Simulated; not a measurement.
Geometry relaxation, with input and output: W3S

W3S (slab, 4 atoms in the cell), computed with DFT PBE, scalar-relativistic, plane waves, PAW, PAW set soft_1, no spin polarisation.

The structure derives from an entry of the Crystallography Open Database. The input holds or restrains some coordinates. Forces given for the steps count only the free coordinates. Figures and captions count atoms from 1; the log counts them from 0 in places.

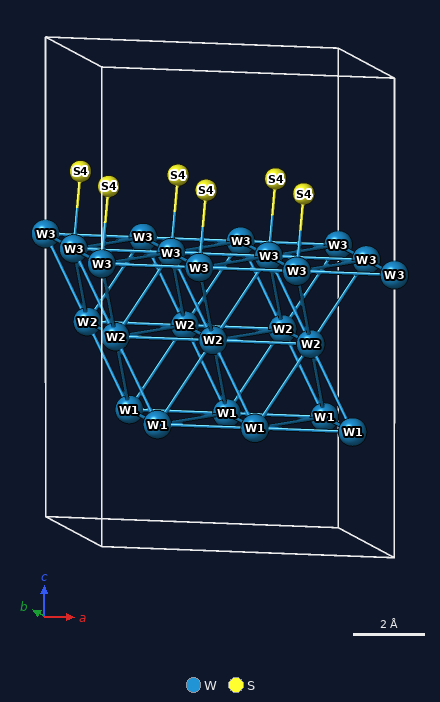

**Figure 1.** The starting structure (ball-and-stick view of the 3 × 2 repeat of the cell, with the vacuum cut short, seen slightly off an axis; atoms are numbered from 1 in the order of the input). An atom can appear more than once, as a periodic image.

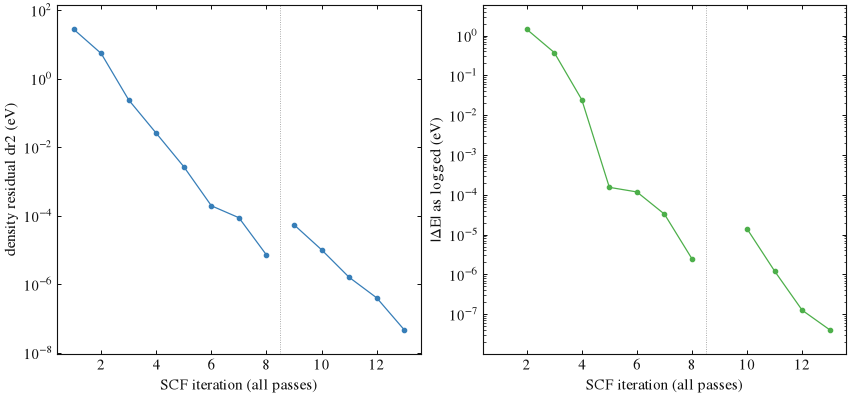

**Figure 2.** Convergence of the self-consistent field: density residual dr2 and size of the energy change against the SCF iteration. The dotted lines part the SCF passes of the relaxation: geometry steps, rejected trials and re-solves on a re-selected basis. The passes take 8 and 5 iterations.

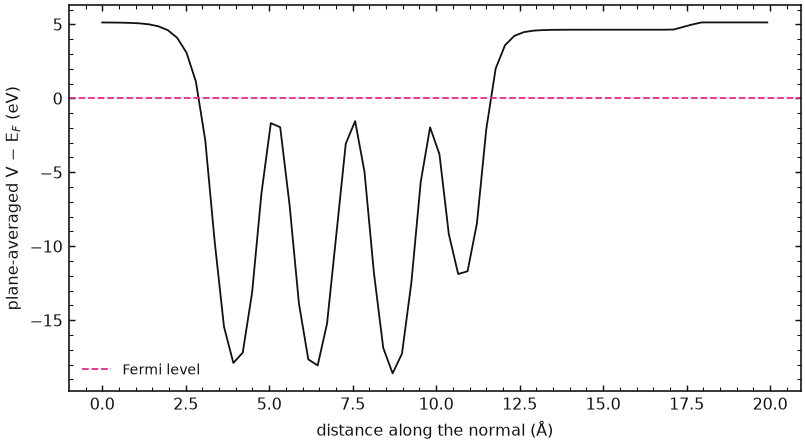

**Figure 3.** Plane average of the electrostatic potential energy of an electron across the cell, from the Fermi level. The vacuum level lies 4.64 eV above the Fermi level on the upper side and 5.13 eV on the lower.

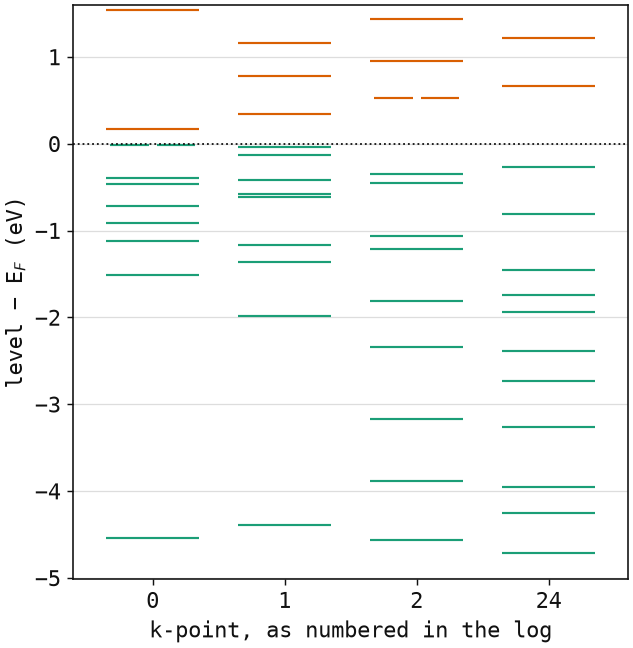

**Figure 4.** Kohn–Sham levels near the Fermi level (dotted) at the few k-points that the log prints; levels within 0.02 eV of each other stand side by side. The system is metallic on the full mesh.

The input that produced these results follows, with the program's output.

**The input**
```yaml
crystal:
  lattice:
    - [2.8547213222, 0.0, 0.0]
    - [-1.4273606611, 2.4722611858, 0.0]
    - [0.0, 0.0, 20.19734231]
  atoms:
    - { symbol: W, position: [0.6666666667, 0.3333333333, 0.1980458586] }
    - { symbol: W, position: [0.3333333333, 0.6666666667, 0.3143385334] }
    - { symbol: W, position: [0.0, 0.0, 0.4306181564] }
    - { symbol: S, position: [0.1666666667, 0.3333333333, 0.5345730083] }
basis:
  ecutwfc: 420
kpoints:
  mp_grid: { grid: [9, 9, 1] }
hamiltonian:
  xc: pbe
  pseudopotentials: { kind: paw, paw: { folder: soft_1 } }
scf:
  occupations: { method: gaussian, width: 0.1 }
output:
  forces: true
  eigenvalues: true
relax:
  adjacent_minimum: "off"
  f_tol: 0.025
  max_steps: 16
  constraints: [{ sites: [0, 1, 2] }, { sites: [3], fix: xy }]
efield:
  axis: 3
  dipole_correction: true
  ramp_width: 0.04
```

Command:
```bash
dft run input.yaml --threads 1 --pin off --max-ram 3072MiB --backend cpu --events-out ev --progress --plain --runs-dir out
```

**Log**
```
Engine: dft, x86_64-unknown-linux-gnu
Pseudopotentials: kind: paw
Pseudopotential: W, paw, valence charge 14, recommended cutoff 420 eV (normal), [file]
Pseudopotential: S, paw, valence charge 6, recommended cutoff 420 eV (normal), [file]
Functional definition: PBE
  parameter kappa = 0.804
  parameter beta = 0.06672455060314922
  exchange = pbe_x(kappa = kappa, mu = beta*pi^2/3)
  correlation = pbe_c(beta = beta)
Crystal: 4 atoms, lattice volume = 142.545 Å³
Basis set: ecut = 420 eV, 2791 PW (Γ), exchange–correlation on 40×40×288 points (8 copies of the dense FFT grid, shifted against one another)
Bands: 29, of which v1, the nominal top of the filled ones, is band 24 counted from 1 (23 counted from 0)
Symmetry: 2 space group operations
Space group: Cm (ITA 8), of the structure as read, at distance tolerance 5.2e-5 Å
k-points: 25 of 81 (time reversal used)
Non-local potential: W, projectors of the file, l = 0: 3, l = 1: 2, l = 2: 2, l = 3: 1
Non-local potential: S, projectors of the file, l = 0: 2, l = 1: 2, l = 2: 1
PAW form: soft (Blöchl's): semilocal exchange-correlation on the pseudo side does not see the compensation charge
PAW one-centre angular grid: W, 590 points (default); XC on 64 Gauss nodes
PAW one-centre angular grid: S, 110 points (default); XC on 64 Gauss nodes
Initial density: superposition of atomic densities (neutral atoms: chi_scale 0, normalization atom)
Initial wavefunctions: pseudopotential atomic-orbital guess
Functional: x = pbe(κ = 0.804, μ = 0.2195149727645171), c = pbe(β = 0.06672455060314922)
SCF iter   1: F=—  HF=-32058.472146 eV  |F-HF|=—  |Δ(HF+E_count)|=         —  Δρ=4.37e-2  dr2=2.75e1  ethr=3.10e-3  p=-0.000 e·Å  D=-3.39e-7 V/Å  ΔV_dip=0.00 eV  dr2_dipole=4.65e0  V_vac-E_F(+/−)=7.07/7.07 eV  ⟨swp⟩=8.0  Hψ=3857  notcnv=0
efield: sawtooth ramp at fractional position 0.8463 (placed from the atoms, in the widest stretch of the axis that holds none; the zero of the levels goes with the place), width 0.0400; the density the first Hamiltonian is built on has a dipole p = -0.000 e·Å; the dipole correction subtracts the counter field D = -3.39e-7 V/Å, which shifts the + side's vacuum level by +0.00 eV against the − side's; the planar-averaged density in the ramp window peaks in size at 1.9e-6 e/Å³
preconditioner: auto → LDOS  [metal: Δε(μ)=0.040 eV  Ē_g=5.420 eV  σ=0.100 eV  W_gap=0.22  n_scr=14 (ndim 8)  ℏωp=15.2 eV  f_vac=0.474  D(μ)=4.40/eV (n_scr^D=14)  β→1.0]
SCF iter   2: F=—  HF=-32057.029768 eV  |F-HF|=—  |Δ(HF+E_count)|=    1.44e0  Δρ=2.57e-2  dr2=5.39e0  ethr=3.10e-3  p=0.038 e·Å  D=4.83e-2 V/Å  ΔV_dip=-0.98 eV  dr2_dipole=3.97e-2  V_vac-E_F(+/−)=3.43/4.41 eV  ⟨swp⟩=4.6  Hψ=2099  notcnv=0  defer=6
SCF iter   3: F=—  HF=-32056.655658 eV  |F-HF|=—  |Δ(HF+E_count)|=   3.74e-1  Δρ=6.24e-3  dr2=2.37e-1  ethr=3.10e-3  p=0.025 e·Å  D=3.12e-2 V/Å  ΔV_dip=-0.63 eV  dr2_dipole=1.41e-2  V_vac-E_F(+/−)=4.86/5.49 eV  ⟨swp⟩=3.4  Hψ=1543  notcnv=0  defer=4
SCF iter   4: F=—  HF=-32056.631300 eV  |F-HF|=—  |Δ(HF+E_count)|=   2.44e-2  Δρ=2.34e-3  dr2=2.53e-2  ethr=4.94e-4  p=0.023 e·Å  D=2.93e-2 V/Å  ΔV_dip=-0.59 eV  dr2_dipole=9.48e-3  V_vac-E_F(+/−)=4.65/5.25 eV  ⟨swp⟩=2.2  Hψ=1190  notcnv=0  defer=3
SCF iter   5: F=—  HF=-32056.631454 eV  |F-HF|=—  |Δ(HF+E_count)|=   1.54e-4  Δρ=7.72e-4  dr2=2.67e-3  ethr=5.27e-5  p=0.023 e·Å  D=2.88e-2 V/Å  ΔV_dip=-0.58 eV  dr2_dipole=1.68e-5  V_vac-E_F(+/−)=4.63/5.22 eV  ⟨swp⟩=2.4  Hψ=1056  notcnv=0  defer=3
SCF iter   6: F=—  HF=-32056.631571 eV  |F-HF|=—  |Δ(HF+E_count)|=   1.18e-4  Δρ=2.30e-4  dr2=1.94e-4  ethr=5.56e-6  p=0.021 e·Å  D=2.71e-2 V/Å  ΔV_dip=-0.55 eV  dr2_dipole=1.51e-4  V_vac-E_F(+/−)=4.64/5.18 eV  ⟨swp⟩=2.0  Hψ=1013  notcnv=0  defer=3
SCF iter   7: F=—  HF=-32056.631604 eV  |F-HF|=—  |Δ(HF+E_count)|=   3.27e-5  Δρ=9.89e-5  dr2=8.69e-5  ethr=4.03e-7  p=0.020 e·Å  D=2.58e-2 V/Å  ΔV_dip=-0.52 eV  dr2_dipole=2.62e-5  V_vac-E_F(+/−)=4.64/5.16 eV  ⟨swp⟩=2.5  Hψ=1191  notcnv=0  defer=3
SCF iter   8: F=-32056.631604 eV  HF=-32056.631607 eV  |F-HF|=2.36e-6  |Δ(HF+E_count)|=   2.46e-6  Δρ=4.44e-5  dr2=7.12e-6  ethr=3.26e-8  p=0.020 e·Å  D=2.49e-2 V/Å  ΔV_dip=-0.50 eV  dr2_dipole=2.67e-7  V_vac-E_F(+/−)=4.64/5.14 eV  ⟨swp⟩=7.8  Hψ=4038  notcnv=0
SCF 1 converged in 8 iterations: F = -32056.631604 eV  dr2 = 7.12e-6
  greatest PAW one-centre occupation: 0.999 electrons in one spin orbital (limit 2), on the W atom at site 1 (counted from 0), in its partial waves of l = 0
relax step   1: F+E_penalty+E_count = -32056.63160425 eV  Δ(F+E_penalty+E_count) = +0.000e0 eV  max|allowed force component| = 3.694e-2 eV/Å  Δτ_max = 0.0000 Å  (8 SCF iters, dr2 threshold 1.56e-5 eV, accepted)
Initial density: handed on by an earlier stage of this run
Initial wavefunctions: those handed on with the density
iter 1 solved again at ethr=1.17e-7 eV; its pass at ethr=3.10e-3 eV (dr2=5.60e-5 eV) is discarded
SCF iter   1: F=—  HF=-32056.631653 eV  |F-HF|=—  |Δ(HF+E_count)|=         —  Δρ=1.24e-4  dr2=5.42e-5  ethr=1.17e-7  p=0.020 e·Å  D=2.49e-2 V/Å  ΔV_dip=-0.50 eV  dr2_dipole=6.45e-6  V_vac-E_F(+/−)=4.64/5.14 eV  ⟨swp⟩=2.3  Hψ=2340  notcnv=0
efield: sawtooth ramp at fractional position 0.8463 (handed on by an earlier solve), width 0.0400; the density the first Hamiltonian is built on has a dipole p = 0.020 e·Å; the dipole correction subtracts the counter field D = 2.49e-2 V/Å, which shifts the + side's vacuum level by -0.50 eV against the − side's; the planar-averaged density in the ramp window peaks in size at 4.9e-6 e/Å³
preconditioner: auto → LDOS  [metal: Δε(μ)=0.114 eV  Ē_g=5.230 eV  σ=0.100 eV  W_gap=0.46  n_scr=14 (ndim 8)  ℏωp=15.2 eV  f_vac=0.481  D(μ)=5.04/eV (n_scr^D=16)  β→1.0]
SCF iter   2: F=—  HF=-32056.631667 eV  |F-HF|=—  |Δ(HF+E_count)|=   1.39e-5  Δρ=5.65e-5  dr2=1.01e-5  ethr=1.13e-7  p=0.020 e·Å  D=2.48e-2 V/Å  ΔV_dip=-0.50 eV  dr2_dipole=3.31e-7  V_vac-E_F(+/−)=4.64/5.14 eV  ⟨swp⟩=2.0  Hψ=1008  notcnv=0
SCF iter   3: F=—  HF=-32056.631666 eV  |F-HF|=—  |Δ(HF+E_count)|=   1.21e-6  Δρ=1.90e-5  dr2=1.59e-6  ethr=2.11e-8  p=0.019 e·Å  D=2.46e-2 V/Å  ΔV_dip=-0.50 eV  dr2_dipole=2.26e-9  V_vac-E_F(+/−)=4.64/5.14 eV  ⟨swp⟩=2.9  Hψ=1355  notcnv=0
SCF iter   4: F=—  HF=-32056.631666 eV  |F-HF|=—  |Δ(HF+E_count)|=   1.26e-7  Δρ=7.01e-6  dr2=4.00e-7  ethr=3.31e-9  p=0.019 e·Å  D=2.46e-2 V/Å  ΔV_dip=-0.50 eV  dr2_dipole=1.06e-8  V_vac-E_F(+/−)=4.64/5.13 eV  ⟨swp⟩=2.8  Hψ=1171  notcnv=0
SCF iter   5: F=-32056.631666 eV  HF=-32056.631666 eV  |F-HF|=1.30e-8  |Δ(HF+E_count)|=   4.06e-8  Δρ=2.98e-6  dr2=4.66e-8  ethr=2.08e-10  p=0.019 e·Å  D=2.45e-2 V/Å  ΔV_dip=-0.49 eV  dr2_dipole=6.80e-10  V_vac-E_F(+/−)=4.64/5.13 eV  ⟨swp⟩=6.2  Hψ=3674  notcnv=0
SCF 2 converged in 5 iterations: F = -32056.631666 eV  dr2 = 4.66e-8
relax step   2: F+E_penalty+E_count = -32056.63166594 eV  Δ(F+E_penalty+E_count) = -6.169e-5 eV  max|allowed force component| = 5.884e-3 eV/Å  Δτ_max = 0.0027 Å  (5 SCF iters, accepted)
SCF converged after 5 iterations
Free energy (F): -32056.631666 eV
Harris-Foulkes:  -32056.631666 eV  (|F-HF|=1.30e-8)
Internal energy: -32056.606481 eV  (E = F + TS)
E sigma→0 (E₀):  -32056.619074 eV
Entropy (-TS):   -0.025185 eV (-6.296 meV/atom)
Fermi energy:    5.785118 eV
Dipole field:    D = 0.024422 V/Å  (p = 0.019239 e·Å, saw-weighted, corrected)
Work function:   Φ+ = 4.6387 eV   Φ− = 5.1320 eV
Levels:          The Fermi level and band energies are counted from a zero that moves with the ramp; work functions are not
--- Per-component energies (eV) ---
  E_band       = -938.831073
  E_kinetic    = 1364.069482
  E_local      = -37244.226717  (includes V_loc(G=0)·N_el)
  E_nonlocal   = -40.133127
  E_hartree    = 18124.201256
  E_xc         = -887.512589
  E_vxc        = -770.805557  (∫ρ·V_xc dr)
  E_paw        = -26341.725643  (= ΣΔE_a)
  E_vpaw       = -496.717814  (= ΣTr[D̂ρ^β])
  E_aug_tail   = 0.000466  (compensation charges beyond the density's cutoff)
  E_efield     = 0.000235  (sawtooth field / dipole correction)
  E_vefield    = 0.579649  (∫n·V_field dr)
  E_ewald      = 12968.720156
  E_smearing   = -0.025185  (= −TS)
  E_closure    = -0.000000  (closes the sum)
  Σ components = -32056.631666   (vs F -32056.631666, Δ=0.00e0)
--- Forces (eV/Å), atoms counted from 1 ---
  atom   1  W     -0.00000000    -0.02200636     0.02528537
  atom   2  W      0.00000000    -0.11071872     0.08809782
  atom   3  W     -0.00000000    -0.90343948    -0.10751924
  atom   4  S      0.00000000     1.03617893    -0.00588416
  max |Σ_I F_I| component: 2.02e-5 eV/Å
--- Band table (eV; the first three rows and the last of 25) ---
  k-point 0: bands = ["-68.2401", "-67.9071", "-67.8519", "-32.8037", "-32.3889", "-32.0220", "-31.9423", "-31.8673", "-31.6383", "-31.6321", "-31.5487", "-31.5441", "-9.6918", "-2.5592", "-1.1440", "0.0535", "1.2431", "4.2748", "4.6641", "4.8787", "5.0682", "5.3197", "5.3898", "5.7750", "5.7750", "5.9594", "7.3278", "7.5031", "7.8830"]
  k-point 1: bands = ["-68.2317", "-67.8980", "-67.8451", "-32.7771", "-32.3792", "-32.1315", "-31.9679", "-31.8773", "-31.7300", "-31.6591", "-31.6464", "-31.5650", "-9.4621", "-2.1120", "-0.7226", "0.5114", "1.3922", "3.7999", "4.4277", "4.6162", "5.1673", "5.2105", "5.3635", "5.6570", "5.7480", "6.1241", "6.5679", "6.9407", "7.7382"]
  k-point 2: bands = ["-68.2105", "-67.8745", "-67.8280", "-32.7126", "-32.4359", "-32.3182", "-32.0323", "-32.0203", "-31.9082", "-31.8179", "-31.7258", "-31.6183", "-8.8051", "-0.9719", "0.2258", "1.2243", "1.9008", "2.6186", "3.4440", "3.9753", "4.5793", "4.7244", "5.3341", "5.4410", "6.3147", "6.3160", "6.7393", "7.2177", "7.4317"]
  k-point 24: bands = ["-68.1760", "-67.8348", "-67.8012", "-32.6573", "-32.6104", "-32.4040", "-32.2971", "-32.2576", "-32.0993", "-31.9126", "-31.9114", "-31.8051", "-7.3352", "0.4529", "1.0712", "1.5291", "1.8365", "2.5231", "3.0508", "3.3985", "3.8430", "4.0455", "4.3366", "4.9739", "5.5207", "6.4503", "7.0081", "7.6499", "8.0951"]
--- Relaxed structure (2 steps of the walk, 2 accepted, 0 SCFs on fresh bases) ---
  F+E_penalty+E_count = -32056.63166594 eV   max|allowed force component| = 5.884e-3 eV/Å
  atoms:
    - { symbol: W, position: [0.66666666665, 0.33333333330000003, 0.19804585860000004] }
    - { symbol: W, position: [0.33333333335000004, 0.6666666667000001, 0.31433853340000006] }
    - { symbol: W, position: [0.0, 0.0, 0.4306181564000001] }
    - { symbol: S, position: [0.16666666665000002, 0.33333333330000003, 0.534440422216782] }
```

**Trajectory as extended XYZ (Å, eV, eV/Å), 2 frames, from step=1 to step=2**
```
4
Lattice="2.8547 0.0000 0.0000 -1.4274 2.4723 0.0000 0.0000 0.0000 20.1973" Properties=species:S:1:pos:R:3:forces:R:3 step=1 energy=-32056.63160
W     1.4274    0.8241    4.0000    0.0000  -0.0217   0.0260
W     0.0000    1.6482    6.3488    0.0000  -0.1098   0.0887
W     0.0000    0.0000    8.6973    0.0000  -0.8912  -0.0789
S     0.0000    0.8241   10.7970    0.0000   1.0227  -0.0369
4
Lattice="2.8547 0.0000 0.0000 -1.4274 2.4723 0.0000 0.0000 0.0000 20.1973" Properties=species:S:1:pos:R:3:forces:R:3 step=2 energy=-32056.63167
W     1.4274    0.8241    4.0000    0.0000  -0.0220   0.0253
W     0.0000    1.6482    6.3488    0.0000  -0.1107   0.0881
W     0.0000    0.0000    8.6973    0.0000  -0.9034  -0.1075
S     0.0000    0.8241   10.7943    0.0000   1.0362  -0.0059
```

**Results in brief**

```tsv
quantity	value
outcome	converged under the restraints of the input
electrons treated	48
free energy	−32056.6317 eV
work function, top face	4.64 eV
work function, bottom face	5.13 eV
Fermi energy	5.785 eV
gap on the k-point mesh	none (metallic)
final volume	142.55 Å³
work function (upper face)	4.64 eV
largest force (length of the vector) at the end, held atoms and coordinates included	1.036 eV/Å
hardware	1 thread of AMD EPYC (Zen 3), 32 GiB of memory available, shared host
wall time	22 s
peak memory	0.41 GiB
```

**Notes**

Spin–orbit coupling is left out, which matters for W.
